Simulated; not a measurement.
# Geometry relaxation of C3HSe (charge −1)

System: C3HSe, charge −1.
Method: RKS PBE0-D4/def2-TZVPD.

Figures and captions count atoms from 1; the log counts them from 0 in places.

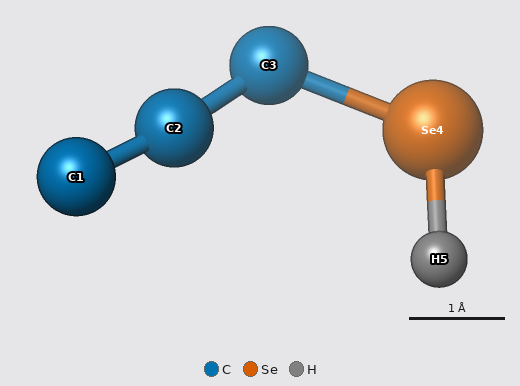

The starting structure (ball-and-stick view, seen at a tilt; atoms are numbered from 1 in the order of the input).

Summary:

- outcome: converged
- total energy: −68462.3989 eV
- mean-field energy: −68462.2828 eV
- dispersion energy: −0.1161 eV
- SCF solution under orbital rotations: stable
- largest force (length of the vector) at the end: 0.002 eV/Å
- hardware: 2 threads of Intel Xeon @ 2.50GHz, 11 GiB of memory available, shared host
- wall time: 68 s (CPU time 1.9 min)
- peak memory: 0.42 GiB

Input file:
```yaml
crystal:
  periodic: [false, false, false]
  atoms:
    - {symbol: C, position_ang: [0.912003, -0.207271, -0.989245]}
    - {symbol: C, position_ang: [0.037677, -0.188675, -0.041723]}
    - {symbol: C, position_ang: [-0.940098, -0.044456, 0.891162]}
    - {symbol: Se, position_ang: [-1.148915, -1.245359, 2.292817]}
    - {symbol: H, position_ang: [-0.070351, -2.353892, 2.191404]}
basis:
  gaussian: {orbitals: def2-TZVPD}
total_charge: -1
hamiltonian: {xc: pbe0, dispersion: d4}
relax: {f_tol: 0.005, max_steps: 200}
```

Run as:
```bash
dft run in.yaml --threads 2 --pin off --events-out ev --progress --plain --max-ram 4352MiB
```

What the program printed:
```
Functional definition: PBE0
  name "PBE0"
  cite "Adamo & Barone, J. Chem. Phys. 110, 6158 (1999) doi:10.1063/1.478522"
  cite "Perdew, Burke & Ernzerhof, Phys. Rev. Lett. 77, 3865 (1996) doi:10.1103/PhysRevLett.77.3865"
  parent pbe
  parameter a = 0.25
  parameter kappa = 0.804
  parameter beta = 0.06672455060314922
  exchange = (1 - a)*pbe_x(kappa = kappa, mu = beta*pi^2/3) + a*exact_x
  correlation = pbe_c(beta = beta)
1026 factors; their error is unknown
mean field evaluation 1: about -68454.0345 eV, gradient 5.1e1 eV
mean field evaluation 2: about -68313.2275 eV, gradient 1.5e2 eV
mean field evaluation 4: about -68460.7118 eV, gradient 2.3e1 eV
mean field evaluation 8: about -68461.9455 eV, gradient 3.7e-1 eV
mean field evaluation 16: about -68462.2405 eV, gradient 1.1e-3 eV
mean field -68462.24050301 eV, -2515.9409331124 hartree, gradient 5.0e-5 eV, S^2 0.000000; 0 other end points of the search recorded, 0 dependent functions left out
the calculation of the forces begins
reference -68462.24054114 eV, -2515.9409345136 hartree; 27, 27 occupied and 150, 150 virtual orbitals, 1026 factors
relax step   1: F+E_penalty+E_count = -68462.35431072 eV  Δ(F+E_penalty+E_count) = +0.000e0 eV  max|allowed force component| = 1.086e0 eV/Å  Δτ_max = 0.0000 Å  (35 SCF iters, accepted)
these checks for a lower state are left out or cut short: starts, cluster_reference, orbital_swaps, neighbouring_geometries, increment
1026 factors; their error is unknown
mean field -68462.27784357 eV, -2515.9423053527 hartree, gradient 1.1e-5 eV, S^2 0.000000; 0 other end points of the search recorded, 0 dependent functions left out
the calculation of the forces begins
reference -68462.27788145 eV, -2515.9423067448 hartree; 27, 27 occupied and 150, 150 virtual orbitals, 1026 factors
relax step   2: F+E_penalty+E_count = -68462.39285991 eV  Δ(F+E_penalty+E_count) = -3.855e-2 eV  max|allowed force component| = 2.026e-1 eV/Å  Δτ_max = 0.0598 Å  (40 SCF iters, accepted)
these checks for a lower state are left out or cut short: starts, cluster_reference, orbital_swaps, neighbouring_geometries, increment
1026 factors; their error is unknown
mean field evaluation 32: about -68462.2815 eV, gradient 2.3e-5 eV
mean field -68462.28146932 eV, -2515.9424385963 hartree, gradient 2.3e-5 eV, S^2 0.000000; 0 other end points of the search recorded, 0 dependent functions left out
the calculation of the forces begins
reference -68462.28150698 eV, -2515.9424399805 hartree; 27, 27 occupied and 150, 150 virtual orbitals, 1026 factors
relax step   3: F+E_penalty+E_count = -68462.39707071 eV  Δ(F+E_penalty+E_count) = -4.211e-3 eV  max|allowed force component| = 9.343e-2 eV/Å  Δτ_max = 0.0568 Å  (38 SCF iters, accepted)
these checks for a lower state are left out or cut short: starts, cluster_reference, orbital_swaps, neighbouring_geometries, increment
1026 factors; their error is unknown
mean field -68462.28215443 eV, -2515.9424637737 hartree, gradient 2.1e-5 eV, S^2 0.000000; 0 other end points of the search recorded, 0 dependent functions left out
the calculation of the forces begins
reference -68462.28219209 eV, -2515.9424651577 hartree; 27, 27 occupied and 150, 150 virtual orbitals, 1026 factors
relax step   4: F+E_penalty+E_count = -68462.39808455 eV  Δ(F+E_penalty+E_count) = -1.014e-3 eV  max|allowed force component| = 8.327e-2 eV/Å  Δτ_max = 0.0168 Å  (37 SCF iters, accepted)
these checks for a lower state are left out or cut short: starts, cluster_reference, orbital_swaps, neighbouring_geometries, increment
1026 factors; their error is unknown
mean field -68462.28259932 eV, -2515.9424801233 hartree, gradient 1.9e-5 eV, S^2 0.000000; 0 other end points of the search recorded, 0 dependent functions left out
the calculation of the forces begins
reference -68462.28263703 eV, -2515.9424815090 hartree; 27, 27 occupied and 150, 150 virtual orbitals, 1026 factors
relax step   5: F+E_penalty+E_count = -68462.39862790 eV  Δ(F+E_penalty+E_count) = -5.433e-4 eV  max|allowed force component| = 1.084e-1 eV/Å  Δτ_max = 0.0138 Å  (37 SCF iters, accepted)
these checks for a lower state are left out or cut short: starts, cluster_reference, orbital_swaps, neighbouring_geometries, increment
1026 factors; their error is unknown
mean field -68462.28278109 eV, -2515.9424868030 hartree, gradient 2.2e-5 eV, S^2 0.000000; 0 other end points of the search recorded, 0 dependent functions left out
the calculation of the forces begins
reference -68462.28281880 eV, -2515.9424881888 hartree; 27, 27 occupied and 150, 150 virtual orbitals, 1026 factors
relax step   6: F+E_penalty+E_count = -68462.39889354 eV  Δ(F+E_penalty+E_count) = -2.656e-4 eV  max|allowed force component| = 2.393e-2 eV/Å  Δτ_max = 0.0069 Å  (38 SCF iters, accepted)
these checks for a lower state are left out or cut short: starts, cluster_reference, orbital_swaps, neighbouring_geometries, increment
1026 factors; their error is unknown
mean field -68462.28278026 eV, -2515.9424867725 hartree, gradient 2.2e-5 eV, S^2 0.000000; 0 other end points of the search recorded, 0 dependent functions left out
the calculation of the forces begins
reference -68462.28281796 eV, -2515.9424881580 hartree; 27, 27 occupied and 150, 150 virtual orbitals, 1026 factors
relax step   7: F+E_penalty+E_count = -68462.39890264 eV  Δ(F+E_penalty+E_count) = -9.102e-6 eV  max|allowed force component| = 1.910e-3 eV/Å  Δτ_max = 0.0008 Å  (41 SCF iters, accepted)
1026 factors; their error is unknown
mean field evaluation 64: about -68462.2826 eV, gradient 4.4e-1 eV
```

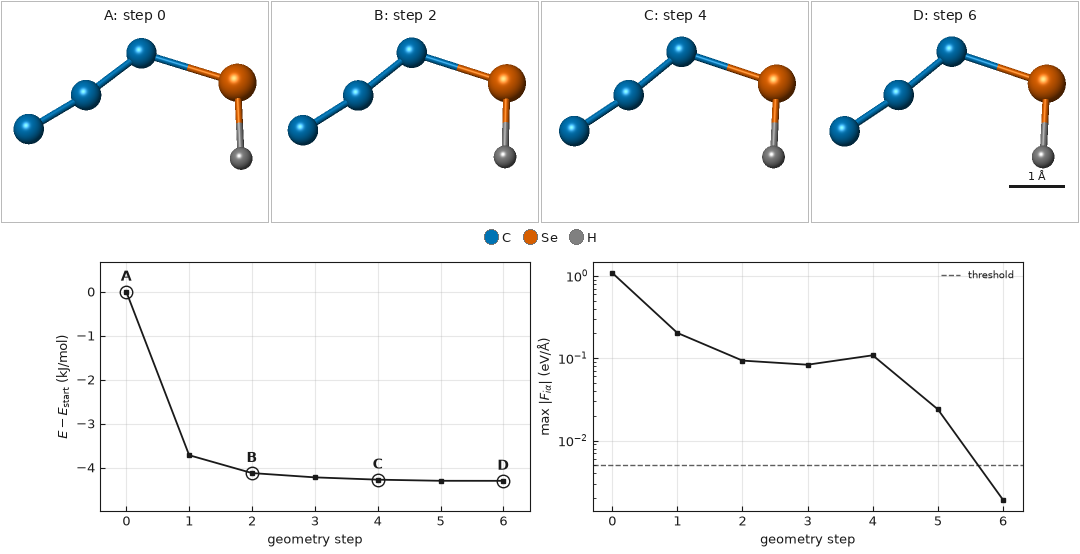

Frames of the relaxation (ball-and-stick view, seen at a tilt) above the curves, on which the letters mark them (the first geometry is step 0 here and step 1 in the log).

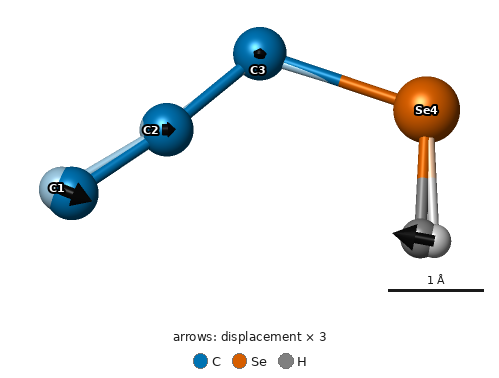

Start (faint) and end (solid) with the displacements as black arrows, magnified 3 times (ball-and-stick view, seen at a tilt). The two geometries are laid on each other by the best rigid fit. The largest move after the best rigid fit is that of H5, 0.15 Å. By element the largest moves are H 0.15 Å, C 0.12 Å, Se 0.02 Å. Distances before and after: Se4–H5 1.550 → 1.505 Å, C1–C2 1.289 → 1.268 Å, C2–C3 1.359 → 1.346 Å. Among the angles that change: C2–C3–Se4 122.0° → 118.2°, C3–Se4–H5 109.6° → 106.1°. Over 6 geometry steps the energy falls by 4.30 kJ/mol. The largest force component goes from 1.1 to 0.0019 eV/Å. (Atoms are counted from 1 in the order of the input.)

```
mean field -68462.28278026 eV, -2515.9424867725 hartree, gradient 2.2e-5 eV, S^2 0.000000; 1 other end points of the search recorded, 0 dependent functions left out
the calculation of the forces begins
reference -68462.28281796 eV, -2515.9424881580 hartree; 27, 27 occupied and 150, 150 virtual orbitals, 1026 factors
Total energy: -68462.39894034 eV, -2515.9467555767 hartree
Atom 0 at     0.906996    -0.286810    -0.904324 Å, force    -0.000107     0.000201     0.000462 eV/Å
Atom 1 at     0.018611    -0.209481    -0.002295 Å, force     0.000368    -0.001258    -0.001910 eV/Å
Atom 2 at    -0.965068    -0.023763     0.897816 Å, force     0.000325     0.000982     0.001740 eV/Å
Atom 3 at    -1.130846    -1.252174     2.281446 Å, force    -0.001352    -0.000636    -0.000160 eV/Å
Atom 4 at    -0.039378    -2.267425     2.071772 Å, force     0.000766     0.000711    -0.000132 eV/Å
Dipole moment:    -0.725779    -0.647172     1.431191 e Å
```

Trajectory as extended XYZ (Å, eV, eV/Å), 7 frames, from step=1 to step=7:
```
5
Properties=species:S:1:pos:R:3:forces:R:3 step=1 energy=-68462.35431
C     0.9120   -0.2073   -0.9892   -0.9934   0.0146   1.0865
C     0.0377   -0.1887   -0.0417    0.4277  -0.0410  -0.4422
C    -0.9401   -0.0445    0.8912    0.4855  -0.1439  -0.3905
Se   -1.1489   -1.2454    2.2928    0.4458  -0.2542  -0.2403
H    -0.0704   -2.3539    2.1914   -0.3657   0.4245  -0.0135
5
Properties=species:S:1:pos:R:3:forces:R:3 step=2 energy=-68462.39286
C     0.9018   -0.2347   -0.9509   -0.1676  -0.0146   0.2026
C     0.0320   -0.2013   -0.0234    0.0807  -0.0061  -0.0901
C    -0.9437   -0.0412    0.8918    0.0826  -0.0014  -0.0862
Se   -1.1367   -1.2467    2.2810    0.0984  -0.1196   0.0087
H    -0.0631   -2.3158    2.1459   -0.0941   0.1418  -0.0349
5
Properties=species:S:1:pos:R:3:forces:R:3 step=3 energy=-68462.39707
C     0.9015   -0.2580   -0.9277    0.0536  -0.0291  -0.0279
C     0.0284   -0.2116   -0.0097   -0.0294   0.0016   0.0259
C    -0.9496   -0.0398    0.8971   -0.0611   0.0934  -0.0223
Se   -1.1377   -1.2480    2.2833    0.0626  -0.0800   0.0100
H    -0.0523   -2.2822    2.1013   -0.0257   0.0140   0.0142
5
Properties=species:S:1:pos:R:3:forces:R:3 step=4 energy=-68462.39808
C     0.9026   -0.2705   -0.9164    0.0533  -0.0253  -0.0315
C     0.0240   -0.2122   -0.0045   -0.0018   0.0304  -0.0325
C    -0.9570   -0.0318    0.8971   -0.0389   0.0535  -0.0071
Se   -1.1323   -1.2492    2.2790   -0.0324  -0.0491   0.0833
H    -0.0471   -2.2759    2.0892    0.0198  -0.0095  -0.0122
5
Properties=species:S:1:pos:R:3:forces:R:3 step=5 energy=-68462.39863
C     0.9051   -0.2813   -0.9081    0.0449  -0.0123  -0.0362
C     0.0204   -0.2104   -0.0028    0.0360   0.0003  -0.0424
C    -0.9618   -0.0244    0.8953   -0.0854  -0.0136   0.1084
Se   -1.1320   -1.2525    2.2822    0.0127   0.0149  -0.0286
H    -0.0414   -2.2709    2.0779   -0.0082   0.0106  -0.0012
5
Properties=species:S:1:pos:R:3:forces:R:3 step=6 energy=-68462.39889
C     0.9070   -0.2870   -0.9046    0.0053   0.0017  -0.0068
C     0.0187   -0.2089   -0.0028   -0.0196  -0.0030   0.0239
C    -0.9649   -0.0236    0.8982    0.0130  -0.0003  -0.0145
Se   -1.1311   -1.2526    2.2812   -0.0022   0.0041  -0.0007
H    -0.0394   -2.2675    2.0724    0.0034  -0.0025  -0.0019
5
Properties=species:S:1:pos:R:3:forces:R:3 step=7 energy=-68462.39890
C     0.9070   -0.2868   -0.9043   -0.0001   0.0002   0.0005
C     0.0186   -0.2095   -0.0023    0.0004  -0.0013  -0.0019
C    -0.9651   -0.0238    0.8978    0.0003   0.0010   0.0017
Se   -1.1308   -1.2522    2.2814   -0.0014  -0.0006  -0.0002
H    -0.0394   -2.2674    2.0718    0.0008   0.0007  -0.0001
```
